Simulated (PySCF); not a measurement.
# SbI⁺ at other levels of theory

What do other methods print for SbI⁺?

Program: PySCF 2.14.0. Level of theory: method and basis as typed in the scripts. These are calculated values, not measurements.

7 further runs of the same task are left out: 2 for a known fault of the program, 5 that didn't finish.

### Step 1. Starting geometry

SbI⁺: 2 atoms, charge 1, spin multiplicity 2.

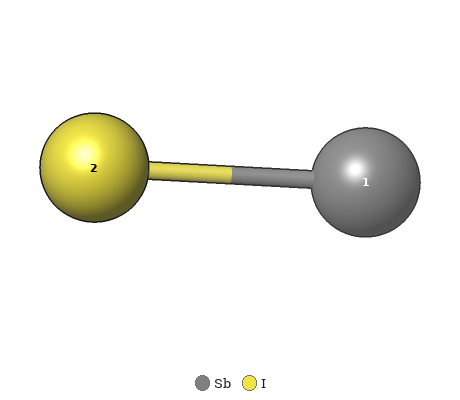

As it starts; antimony grey, iodine yellow; atoms are numbered from 1 in the order of the file.

### Step 2. The run that the others are compared with

Contents of input.py:

```python
from pyscf import gto, dft

mol = gto.M(
    atom='Sb 0 0 0; I 0 0 2.914',
    basis='lanl2dz',
    ecp={'Sb': 'lanl2dz', 'I': 'lanl2dz'},
    charge=1,
    spin=1,
    verbose=4,
)
mf = dft.UKS(mol, xc='m06')
mf.kernel()
mf.dip_moment()
print('orbital energies (hartree):', [e[max(0, n-3):n+3].round(4) for e, n in zip(mf.mo_energy, mol.nelec)])
```

Run with:

```console
OMP_NUM_THREADS=1 python input.py
```

The log of the run:

```text
PySCF version 2.14.0

[INPUT] verbose = 4
[INPUT] num. atoms = 2
[INPUT] num. electrons = 11
[INPUT] charge = 1
[INPUT] spin (= nelec alpha-beta = 2S) = 1
[INPUT] symmetry False subgroup None
[INPUT] Mole.unit = angstrom
[INPUT] Symbol           X                Y                Z      unit          X                Y                Z       unit  Magmom
[INPUT]  1 Sb     0.000000000000   0.000000000000   0.000000000000 AA    0.000000000000   0.000000000000   0.000000000000 Bohr   0.0
[INPUT]  2 I      0.000000000000   0.000000000000   2.914000000000 AA    0.000000000000   0.000000000000   5.506661926983 Bohr   0.0

nuclear repulsion = 6.35593767405628
number of shells = 8
number of NR pGTOs = 24
number of NR cGTOs = 16
basis = lanl2dz
ecp = {'Sb': 'lanl2dz', 'I': 'lanl2dz'}

******** <class 'pyscf.dft.uks.UKS'> ********
method = UKS
initial guess = minao
damping factor = 0
level_shift factor = 0
DIIS = <class 'pyscf.scf.diis.CDIIS'>
diis_start_cycle = 1
diis_space = 8
diis_damp = 0
SCF conv_tol = 1e-09
SCF conv_tol_grad = None
SCF max_cycles = 50
direct_scf = True
direct_scf_tol = 1e-13
number electrons alpha = 6  beta = 5
XC library pyscf.dft.libxc version 7.0.0
    S. Lehtola, C. Steigemann, M. J.T. Oliveira, and M. A.L. Marques.,  SoftwareX 7, 1–5 (2018)
XC functionals = m06
    Y. Zhao and D. G. Truhlar.,  Theor. Chem. Acc. 120, 215 (2008)
    Y. Zhao and D. G. Truhlar.,  Theor. Chem. Acc. 120, 215 (2008)
radial grids:
    Treutler-Ahlrichs [JCP 102, 346 (1995); DOI:10.1063/1.469408] (M4) radial grids

becke partition: Becke, JCP 88, 2547 (1988); DOI:10.1063/1.454033
pruning grids: <function nwchem_prune>
grids dens level: 3
symmetrized grids: False
atomic radii adjust function: <function treutler_atomic_radii_adjust>
small_rho_cutoff = 0
Set gradient conv threshold to 3.16228e-05
tot grids = 43920
init E= -7.9880381678989

[... the frontier-level lines of each cycle are left out ...]

cycle= 1 E= -16.2323357029256  delta_E= -8.24  |g|= 0.396  |ddm|= 3.36
cycle= 2 E= -16.4001140924242  delta_E= -0.168  |g|= 0.143  |ddm|=  1.2
cycle= 3 E= -16.2623046321874  delta_E= 0.138  |g|= 0.39  |ddm|= 0.566
cycle= 4 E= -16.4222571299269  delta_E= -0.16  |g|= 0.0109  |ddm|= 0.41
cycle= 5 E= -16.4225797322113  delta_E= -0.000323  |g|= 0.00426  |ddm|= 0.0355
cycle= 6 E= -16.4226699086026  delta_E= -9.02e-05  |g|= 0.00357  |ddm|= 0.0226
cycle= 7 E= -16.4227221705702  delta_E= -5.23e-05  |g|= 0.000979  |ddm|= 0.0189
cycle= 8 E= -16.4227306303699  delta_E= -8.46e-06  |g|= 0.000215  |ddm|= 0.0102
cycle= 9 E= -16.4227312079569  delta_E= -5.78e-07  |g|= 6.5e-05  |ddm|= 0.00237
cycle= 10 E= -16.422731252072  delta_E= -4.41e-08  |g|= 5.02e-05  |ddm|= 0.000652
cycle= 11 E= -16.4227312577527  delta_E= -5.68e-09  |g|= 8.93e-06  |ddm|= 0.000171
cycle= 12 E= -16.4227312580025  delta_E= -2.5e-10  |g|= 1.25e-06  |ddm|= 4.29e-05
Extra cycle  E= -16.4227312580219  delta_E= -1.94e-11  |g|= 2.13e-06  |ddm|= 1.32e-05
converged SCF energy = -16.4227312580219  <S^2> = 0.7849165  2S+1 = 2.0346169

WARN: System has nonzero charge 1; the dipole moment is origin-dependent.
Location of origin: [0. 0. 0.]

Dipole moment(X, Y, Z, Debye):  0.00000,  0.00000,  2.97502
orbital energies (hartree): [array([-0.5124, -0.4982, -0.4563, -0.3979, -0.325 ,  0.0725]), array([-0.5371, -0.5056, -0.4949, -0.3867, -0.3713, -0.3156])]
```

Wall time 2.7 s (1 thread of Arm Neoverse V1, shared host); peak memory 0.15 GiB.

In short: E(SCF) = -16.422731 Eh, 12 cycles, ⟨S²⟩ = 0.785.

The bond length is a typed value, not an optimised one. The dipole of an ion depends on the origin.

### Step 3. Gradient

Run 1 changes step after the SCF: none → gradient.

Changes to input.py since step 2:

```diff
@@ -12,2 +12,5 @@
 mf.kernel()
+g = mf.nuc_grad_method()
+g.grid_response = True
+g.kernel()
 mf.dip_moment()
```

Run with:

```console
OMP_NUM_THREADS=1 python input.py
```

The log of the run:

```text
PySCF version 2.14.0

[INPUT] verbose = 4
[INPUT] num. atoms = 2
[INPUT] num. electrons = 11
[INPUT] charge = 1
[INPUT] spin (= nelec alpha-beta = 2S) = 1
[INPUT] symmetry False subgroup None
[INPUT] Mole.unit = angstrom
[INPUT] Symbol           X                Y                Z      unit          X                Y                Z       unit  Magmom
[INPUT]  1 Sb     0.000000000000   0.000000000000   0.000000000000 AA    0.000000000000   0.000000000000   0.000000000000 Bohr   0.0
[INPUT]  2 I      0.000000000000   0.000000000000   2.914000000000 AA    0.000000000000   0.000000000000   5.506661926983 Bohr   0.0

nuclear repulsion = 6.35593767405628
number of shells = 8
number of NR pGTOs = 24
number of NR cGTOs = 16
basis = lanl2dz
ecp = {'Sb': 'lanl2dz', 'I': 'lanl2dz'}

******** <class 'pyscf.dft.uks.UKS'> ********
method = UKS
initial guess = minao
damping factor = 0
level_shift factor = 0
DIIS = <class 'pyscf.scf.diis.CDIIS'>
diis_start_cycle = 1
diis_space = 8
diis_damp = 0
SCF conv_tol = 1e-09
SCF conv_tol_grad = None
SCF max_cycles = 50
direct_scf = True
direct_scf_tol = 1e-13
number electrons alpha = 6  beta = 5
XC library pyscf.dft.libxc version 7.0.0
    S. Lehtola, C. Steigemann, M. J.T. Oliveira, and M. A.L. Marques.,  SoftwareX 7, 1–5 (2018)
XC functionals = m06
    Y. Zhao and D. G. Truhlar.,  Theor. Chem. Acc. 120, 215 (2008)
    Y. Zhao and D. G. Truhlar.,  Theor. Chem. Acc. 120, 215 (2008)
radial grids:
    Treutler-Ahlrichs [JCP 102, 346 (1995); DOI:10.1063/1.469408] (M4) radial grids

becke partition: Becke, JCP 88, 2547 (1988); DOI:10.1063/1.454033
pruning grids: <function nwchem_prune>
grids dens level: 3
symmetrized grids: False
atomic radii adjust function: <function treutler_atomic_radii_adjust>
small_rho_cutoff = 0
Set gradient conv threshold to 3.16228e-05
tot grids = 43920
init E= -7.9880381678989

[... the frontier-level lines of each cycle are left out ...]

cycle= 1 E= -16.2323357029256  delta_E= -8.24  |g|= 0.396  |ddm|= 3.36
cycle= 2 E= -16.4001140924242  delta_E= -0.168  |g|= 0.143  |ddm|=  1.2
cycle= 3 E= -16.2623046321874  delta_E= 0.138  |g|= 0.39  |ddm|= 0.566
cycle= 4 E= -16.4222571299269  delta_E= -0.16  |g|= 0.0109  |ddm|= 0.41
cycle= 5 E= -16.4225797322113  delta_E= -0.000323  |g|= 0.00426  |ddm|= 0.0355
cycle= 6 E= -16.4226699086026  delta_E= -9.02e-05  |g|= 0.00357  |ddm|= 0.0226
cycle= 7 E= -16.4227221705702  delta_E= -5.23e-05  |g|= 0.000979  |ddm|= 0.0189
cycle= 8 E= -16.4227306303699  delta_E= -8.46e-06  |g|= 0.000215  |ddm|= 0.0102
cycle= 9 E= -16.4227312079569  delta_E= -5.78e-07  |g|= 6.5e-05  |ddm|= 0.00237
cycle= 10 E= -16.422731252072  delta_E= -4.41e-08  |g|= 5.02e-05  |ddm|= 0.000652
cycle= 11 E= -16.4227312577527  delta_E= -5.68e-09  |g|= 8.93e-06  |ddm|= 0.000171
cycle= 12 E= -16.4227312580025  delta_E= -2.5e-10  |g|= 1.25e-06  |ddm|= 4.29e-05
Extra cycle  E= -16.4227312580219  delta_E= -1.94e-11  |g|= 2.13e-06  |ddm|= 1.32e-05
converged SCF energy = -16.4227312580219  <S^2> = 0.7849165  2S+1 = 2.0346169

******** <class 'pyscf.grad.uks.Gradients'> for <class 'pyscf.dft.uks.UKS'> ********
unit = Eh/Bohr
grid_response = True
--------------- UKS gradients ---------------
         x                y                z
0 Sb     0.0000000000     0.0000000000    -0.0318268745
1 I    -0.0000000000    -0.0000000000     0.0318268745
----------------------------------------------

WARN: System has nonzero charge 1; the dipole moment is origin-dependent.
Location of origin: [0. 0. 0.]

Dipole moment(X, Y, Z, Debye):  0.00000,  0.00000,  2.97502
orbital energies (hartree): [array([-0.5124, -0.4982, -0.4563, -0.3979, -0.325 ,  0.0725]), array([-0.5371, -0.5056, -0.4949, -0.3867, -0.3713, -0.3156])]
```

It took 2.8 s on 1 thread of Arm Neoverse V1, shared host; peak memory 0.2 GiB.

This run: E(SCF) = -16.422731 Eh (no change), 12 cycles, ⟨S²⟩ = 0.785, gradient on the second atom 0.0318 Eh/bohr.

### Step 4. Population analysis

Run 2 changes step after the SCF: none → analyze.

Changes to input.py since step 2:

```diff
@@ -12,2 +12,3 @@
 mf.kernel()
+mf.mulliken_pop()
 mf.dip_moment()
```

Run with:

```console
OMP_NUM_THREADS=1 python input.py
```

The log of the run:

```text
PySCF version 2.14.0

[INPUT] verbose = 4
[INPUT] num. atoms = 2
[INPUT] num. electrons = 11
[INPUT] charge = 1
[INPUT] spin (= nelec alpha-beta = 2S) = 1
[INPUT] symmetry False subgroup None
[INPUT] Mole.unit = angstrom
[INPUT] Symbol           X                Y                Z      unit          X                Y                Z       unit  Magmom
[INPUT]  1 Sb     0.000000000000   0.000000000000   0.000000000000 AA    0.000000000000   0.000000000000   0.000000000000 Bohr   0.0
[INPUT]  2 I      0.000000000000   0.000000000000   2.914000000000 AA    0.000000000000   0.000000000000   5.506661926983 Bohr   0.0

nuclear repulsion = 6.35593767405628
number of shells = 8
number of NR pGTOs = 24
number of NR cGTOs = 16
basis = lanl2dz
ecp = {'Sb': 'lanl2dz', 'I': 'lanl2dz'}

******** <class 'pyscf.dft.uks.UKS'> ********
method = UKS
initial guess = minao
damping factor = 0
level_shift factor = 0
DIIS = <class 'pyscf.scf.diis.CDIIS'>
diis_start_cycle = 1
diis_space = 8
diis_damp = 0
SCF conv_tol = 1e-09
SCF conv_tol_grad = None
SCF max_cycles = 50
direct_scf = True
direct_scf_tol = 1e-13
number electrons alpha = 6  beta = 5
XC library pyscf.dft.libxc version 7.0.0
    S. Lehtola, C. Steigemann, M. J.T. Oliveira, and M. A.L. Marques.,  SoftwareX 7, 1–5 (2018)
XC functionals = m06
    Y. Zhao and D. G. Truhlar.,  Theor. Chem. Acc. 120, 215 (2008)
    Y. Zhao and D. G. Truhlar.,  Theor. Chem. Acc. 120, 215 (2008)
radial grids:
    Treutler-Ahlrichs [JCP 102, 346 (1995); DOI:10.1063/1.469408] (M4) radial grids

becke partition: Becke, JCP 88, 2547 (1988); DOI:10.1063/1.454033
pruning grids: <function nwchem_prune>
grids dens level: 3
symmetrized grids: False
atomic radii adjust function: <function treutler_atomic_radii_adjust>
small_rho_cutoff = 0
Set gradient conv threshold to 3.16228e-05
tot grids = 43920
init E= -7.9880381678989

[... the frontier-level lines of each cycle are left out ...]

cycle= 1 E= -16.2323357029256  delta_E= -8.24  |g|= 0.396  |ddm|= 3.36
cycle= 2 E= -16.4001140924242  delta_E= -0.168  |g|= 0.143  |ddm|=  1.2
cycle= 3 E= -16.2623046321874  delta_E= 0.138  |g|= 0.39  |ddm|= 0.566
cycle= 4 E= -16.4222571299269  delta_E= -0.16  |g|= 0.0109  |ddm|= 0.41
cycle= 5 E= -16.4225797322113  delta_E= -0.000323  |g|= 0.00426  |ddm|= 0.0355
cycle= 6 E= -16.4226699086026  delta_E= -9.02e-05  |g|= 0.00357  |ddm|= 0.0226
cycle= 7 E= -16.4227221705702  delta_E= -5.23e-05  |g|= 0.000979  |ddm|= 0.0189
cycle= 8 E= -16.4227306303699  delta_E= -8.46e-06  |g|= 0.000215  |ddm|= 0.0102
cycle= 9 E= -16.4227312079569  delta_E= -5.78e-07  |g|= 6.5e-05  |ddm|= 0.00237
cycle= 10 E= -16.422731252072  delta_E= -4.41e-08  |g|= 5.02e-05  |ddm|= 0.000652
cycle= 11 E= -16.4227312577527  delta_E= -5.68e-09  |g|= 8.93e-06  |ddm|= 0.000171
cycle= 12 E= -16.4227312580025  delta_E= -2.5e-10  |g|= 1.25e-06  |ddm|= 4.29e-05
Extra cycle  E= -16.4227312580219  delta_E= -1.94e-11  |g|= 2.13e-06  |ddm|= 1.32e-05
converged SCF energy = -16.4227312580219  <S^2> = 0.7849165  2S+1 = 2.0346169
 ** Mulliken pop       alpha | beta **
pop of  0 Sb 5s        0.27404 | 0.27208
pop of  0 Sb 6s        0.73615 | 0.73497
pop of  0 Sb 5px       0.14615 | 0.06232
pop of  0 Sb 5py       0.63195 | 0.05271
pop of  0 Sb 5pz       0.26836 | 0.22538
pop of  0 Sb 6px       0.11286 | 0.06000
pop of  0 Sb 6py       0.36864 | 0.05467
pop of  0 Sb 6pz       0.10731 | 0.09579
pop of  1 I 5s        0.37327 | 0.37224
pop of  1 I 6s        0.63366 | 0.63343
pop of  1 I 5px       0.39345 | 0.48642
pop of  1 I 5py       0.57973 | 0.49228
pop of  1 I 5pz       0.35584 | 0.39295
pop of  1 I 6px       0.34772 | 0.39126
pop of  1 I 6py       0.41950 | 0.40034
pop of  1 I 6pz       0.25136 | 0.27316
In total             6.00000 | 5.00000
 ** Mulliken atomic charges   ( Nelec_alpha | Nelec_beta ) **
charge of  0Sb =      0.79660  (     2.64547      1.55793 )
charge of  1I =      0.20340  (     3.35453      3.44207 )

WARN: System has nonzero charge 1; the dipole moment is origin-dependent.
Location of origin: [0. 0. 0.]

Dipole moment(X, Y, Z, Debye):  0.00000,  0.00000,  2.97502
orbital energies (hartree): [array([-0.5124, -0.4982, -0.4563, -0.3979, -0.325 ,  0.0725]), array([-0.5371, -0.5056, -0.4949, -0.3867, -0.3713, -0.3156])]
```

Wall time 2.2 s (1 thread of Arm Neoverse V1, shared host).

Outcome: E(SCF) = -16.422731 Eh (no change), 12 cycles, ⟨S²⟩ = 0.785.

### Step 5. R2scan

Run 3 changes functional: m06 → r2scan.

Changes to input.py since step 2:

```diff
@@ -10,3 +10,3 @@
 )
-mf = dft.UKS(mol, xc='m06')
+mf = dft.UKS(mol, xc='r2scan')
 mf.kernel()
```

Run with:

```console
OMP_NUM_THREADS=1 python input.py
```

The log of the run:

```text
PySCF version 2.14.0

[INPUT] verbose = 4
[INPUT] num. atoms = 2
[INPUT] num. electrons = 11
[INPUT] charge = 1
[INPUT] spin (= nelec alpha-beta = 2S) = 1
[INPUT] symmetry False subgroup None
[INPUT] Mole.unit = angstrom
[INPUT] Symbol           X                Y                Z      unit          X                Y                Z       unit  Magmom
[INPUT]  1 Sb     0.000000000000   0.000000000000   0.000000000000 AA    0.000000000000   0.000000000000   0.000000000000 Bohr   0.0
[INPUT]  2 I      0.000000000000   0.000000000000   2.914000000000 AA    0.000000000000   0.000000000000   5.506661926983 Bohr   0.0

nuclear repulsion = 6.35593767405628
number of shells = 8
number of NR pGTOs = 24
number of NR cGTOs = 16
basis = lanl2dz
ecp = {'Sb': 'lanl2dz', 'I': 'lanl2dz'}

******** <class 'pyscf.dft.uks.UKS'> ********
method = UKS
initial guess = minao
damping factor = 0
level_shift factor = 0
DIIS = <class 'pyscf.scf.diis.CDIIS'>
diis_start_cycle = 1
diis_space = 8
diis_damp = 0
SCF conv_tol = 1e-09
SCF conv_tol_grad = None
SCF max_cycles = 50
direct_scf = True
direct_scf_tol = 1e-13
number electrons alpha = 6  beta = 5
XC library pyscf.dft.libxc version 7.0.0
    S. Lehtola, C. Steigemann, M. J.T. Oliveira, and M. A.L. Marques.,  SoftwareX 7, 1–5 (2018)
XC functionals = r2scan
    J. W. Furness, A. D. Kaplan, J. Ning, J. P. Perdew, and J. Sun.,  J. Phys. Chem. Lett. 11, 8208-8215 (2020)
    J. W. Furness, A. D. Kaplan, J. Ning, J. P. Perdew, and J. Sun.,  J. Phys. Chem. Lett. 11, 9248-9248 (2020)
    J. W. Furness, A. D. Kaplan, J. Ning, J. P. Perdew, and J. Sun.,  J. Phys. Chem. Lett. 11, 8208-8215 (2020)
    J. W. Furness, A. D. Kaplan, J. Ning, J. P. Perdew, and J. Sun.,  J. Phys. Chem. Lett. 11, 9248-9248 (2020)
radial grids:
    Treutler-Ahlrichs [JCP 102, 346 (1995); DOI:10.1063/1.469408] (M4) radial grids

becke partition: Becke, JCP 88, 2547 (1988); DOI:10.1063/1.454033
pruning grids: <function nwchem_prune>
grids dens level: 3
symmetrized grids: False
atomic radii adjust function: <function treutler_atomic_radii_adjust>
small_rho_cutoff = 0
Set gradient conv threshold to 3.16228e-05
tot grids = 43920
init E= -8.04016892789884

[... the frontier-level lines of each cycle are left out ...]

cycle= 1 E= -16.3849432543459  delta_E= -8.34  |g|= 0.284  |ddm|= 3.18
cycle= 2 E= -16.2937600911546  delta_E= 0.0912  |g|= 0.329  |ddm|= 1.02
cycle= 3 E= -15.7332422932906  delta_E= 0.561  |g|= 0.794  |ddm|= 1.31
cycle= 4 E= -16.3706426061339  delta_E= -0.637  |g|= 0.319  |ddm|= 0.549
cycle= 5 E= -16.3575911942341  delta_E= 0.0131  |g|= 0.324  |ddm|= 0.94
cycle= 6 E= -16.4397235047542  delta_E= -0.0821  |g|= 0.192  |ddm|= 0.938
cycle= 7 E= -16.4827265222887  delta_E= -0.043  |g|= 0.0179  |ddm|= 0.239
cycle= 8 E= -16.4831478751639  delta_E= -0.000421  |g|= 0.00443  |ddm|= 0.0332
cycle= 9 E= -16.4831741329728  delta_E= -2.63e-05  |g|= 0.00187  |ddm|= 0.00771
cycle= 10 E= -16.4831794549701  delta_E= -5.32e-06  |g|= 0.000456  |ddm|= 0.00356
cycle= 11 E= -16.4831798413535  delta_E= -3.86e-07  |g|= 0.000208  |ddm|= 0.00142
cycle= 12 E= -16.4831799354947  delta_E= -9.41e-08  |g|= 3.01e-05  |ddm|= 0.00106
cycle= 13 E= -16.4831799385135  delta_E= -3.02e-09  |g|= 8.23e-06  |ddm|= 0.000512
cycle= 14 E= -16.4831799391357  delta_E= -6.22e-10  |g|= 2.96e-06  |ddm|= 0.000363
Extra cycle  E= -16.4831799396623  delta_E= -5.27e-10  |g|= 2.96e-06  |ddm|= 0.000357
converged SCF energy = -16.4831799396623  <S^2> = 0.91398835  2S+1 = 2.1577658

WARN: System has nonzero charge 1; the dipole moment is origin-dependent.
Location of origin: [0. 0. 0.]

Dipole moment(X, Y, Z, Debye):  0.00000,  0.00000,  3.20806
orbital energies (hartree): [array([-0.4855, -0.4839, -0.4344, -0.4328, -0.3556,  0.0894]), array([-0.5213, -0.4931, -0.4731, -0.395 , -0.3666, -0.3335])]
```

It took 2.5 s on 1 thread of Arm Neoverse V1, shared host.

Outcome: E(SCF) = -16.483180 Eh, 14 cycles, ⟨S²⟩ = 0.914.

### Step 6. Pbe0

Run 4 changes functional: m06 → pbe0.

Changes to input.py since step 2:

```diff
@@ -10,3 +10,3 @@
 )
-mf = dft.UKS(mol, xc='m06')
+mf = dft.UKS(mol, xc='pbe0')
 mf.kernel()
```

Run with:

```console
OMP_NUM_THREADS=1 python input.py
```

The log of the run:

```text
PySCF version 2.14.0

[INPUT] verbose = 4
[INPUT] num. atoms = 2
[INPUT] num. electrons = 11
[INPUT] charge = 1
[INPUT] spin (= nelec alpha-beta = 2S) = 1
[INPUT] symmetry False subgroup None
[INPUT] Mole.unit = angstrom
[INPUT] Symbol           X                Y                Z      unit          X                Y                Z       unit  Magmom
[INPUT]  1 Sb     0.000000000000   0.000000000000   0.000000000000 AA    0.000000000000   0.000000000000   0.000000000000 Bohr   0.0
[INPUT]  2 I      0.000000000000   0.000000000000   2.914000000000 AA    0.000000000000   0.000000000000   5.506661926983 Bohr   0.0

nuclear repulsion = 6.35593767405628
number of shells = 8
number of NR pGTOs = 24
number of NR cGTOs = 16
basis = lanl2dz
ecp = {'Sb': 'lanl2dz', 'I': 'lanl2dz'}

******** <class 'pyscf.dft.uks.UKS'> ********
method = UKS
initial guess = minao
damping factor = 0
level_shift factor = 0
DIIS = <class 'pyscf.scf.diis.CDIIS'>
diis_start_cycle = 1
diis_space = 8
diis_damp = 0
SCF conv_tol = 1e-09
SCF conv_tol_grad = None
SCF max_cycles = 50
direct_scf = True
direct_scf_tol = 1e-13
number electrons alpha = 6  beta = 5
XC library pyscf.dft.libxc version 7.0.0
    S. Lehtola, C. Steigemann, M. J.T. Oliveira, and M. A.L. Marques.,  SoftwareX 7, 1–5 (2018)
XC functionals = pbe0
    C. Adamo and V. Barone.,  J. Chem. Phys. 110, 6158 (1999)
    M. Ernzerhof and G. E. Scuseria.,  J. Chem. Phys. 110, 5029 (1999)
radial grids:
    Treutler-Ahlrichs [JCP 102, 346 (1995); DOI:10.1063/1.469408] (M4) radial grids

becke partition: Becke, JCP 88, 2547 (1988); DOI:10.1063/1.454033
pruning grids: <function nwchem_prune>
grids dens level: 3
symmetrized grids: False
atomic radii adjust function: <function treutler_atomic_radii_adjust>
small_rho_cutoff = 0
Set gradient conv threshold to 3.16228e-05
tot grids = 43920
init E= -7.97126426747174

[... the frontier-level lines of each cycle are left out ...]

cycle= 1 E= -16.3676601557165  delta_E= -8.4  |g|= 0.287  |ddm|= 3.24
cycle= 2 E= -16.4670986922224  delta_E= -0.0994  |g|= 0.0573  |ddm|= 0.849
cycle= 3 E= -16.4635982179044  delta_E= 0.0035  |g|= 0.0777  |ddm|= 0.173
cycle= 4 E= -16.4707675087114  delta_E= -0.00717  |g|= 0.0162  |ddm|= 0.12
cycle= 5 E= -16.4713111845999  delta_E= -0.000544  |g|= 0.00387  |ddm|= 0.0374
cycle= 6 E= -16.471545710731  delta_E= -0.000235  |g|= 0.00331  |ddm|= 0.0335
cycle= 7 E= -16.4719065090886  delta_E= -0.000361  |g|= 0.00476  |ddm|= 0.0751
cycle= 8 E= -16.4720522026838  delta_E= -0.000146  |g|= 0.00205  |ddm|= 0.056
cycle= 9 E= -16.4720610130946  delta_E= -8.81e-06  |g|= 0.000198  |ddm|= 0.00761
cycle= 10 E= -16.4720613880796  delta_E= -3.75e-07  |g|= 0.000419  |ddm|= 0.00647
cycle= 11 E= -16.4720615792815  delta_E= -1.91e-07  |g|= 0.00026  |ddm|= 0.00339
cycle= 12 E= -16.4720617111653  delta_E= -1.32e-07  |g|= 9.7e-05  |ddm|= 0.000917
cycle= 13 E= -16.4720617319552  delta_E= -2.08e-08  |g|= 1.89e-05  |ddm|= 0.000462
cycle= 14 E= -16.4720617326582  delta_E= -7.03e-10  |g|= 1.16e-06  |ddm|= 8.38e-05
Extra cycle  E= -16.4720617326435  delta_E= 1.47e-11  |g|= 3.61e-06  |ddm|= 6.87e-06
converged SCF energy = -16.4720617326435  <S^2> = 0.90121775  2S+1 = 2.1458963

WARN: System has nonzero charge 1; the dipole moment is origin-dependent.
Location of origin: [0. 0. 0.]

Dipole moment(X, Y, Z, Debye):  0.00000,  0.00000,  2.97833
orbital energies (hartree): [array([-0.5165, -0.5031, -0.4655, -0.4091, -0.3335,  0.0813]), array([-0.5452, -0.5199, -0.5006, -0.3776, -0.3505, -0.32  ])]
```

It took 1.5 s on 1 thread of Arm Neoverse V1, shared host.

Result: E(SCF) = -16.472062 Eh, 14 cycles, ⟨S²⟩ = 0.901.

### Step 7. Side by side

```csv
run,E(SCF) (hartree),from base (eV),cycles,"gap, α spin (eV)"
base,-16.422731,0,12,1.59
gradient,-16.422731,0.0000,12,1.59
population analysis,-16.422731,0.0000,12,1.59
r2scan,-16.483180,not comparable,14,0.04
pbe0,-16.472062,not comparable,14,1.53
```

Wall time on 1 thread of Arm Neoverse V1, shared host, start-up included: base 2.7 s; gradient 2.8 s; population analysis 2.2 s; r2scan 2.5 s; pbe0 1.5 s.

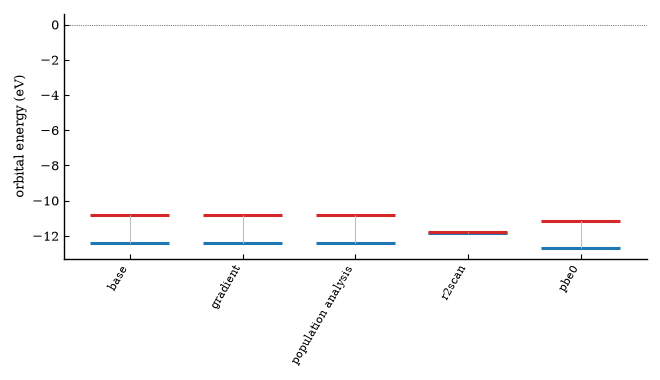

Highest filled (blue) and lowest empty (red) level of each run. Open-shell runs show the α spin alone.

**Reading.** The α-spin gap between the frontier levels is 0.0 eV with r2scan (0 % exact exchange) and 1.6 eV with m06 (27 %): exact exchange opens it. Total energies of different functionals can't be compared with each other; differences within one functional can.
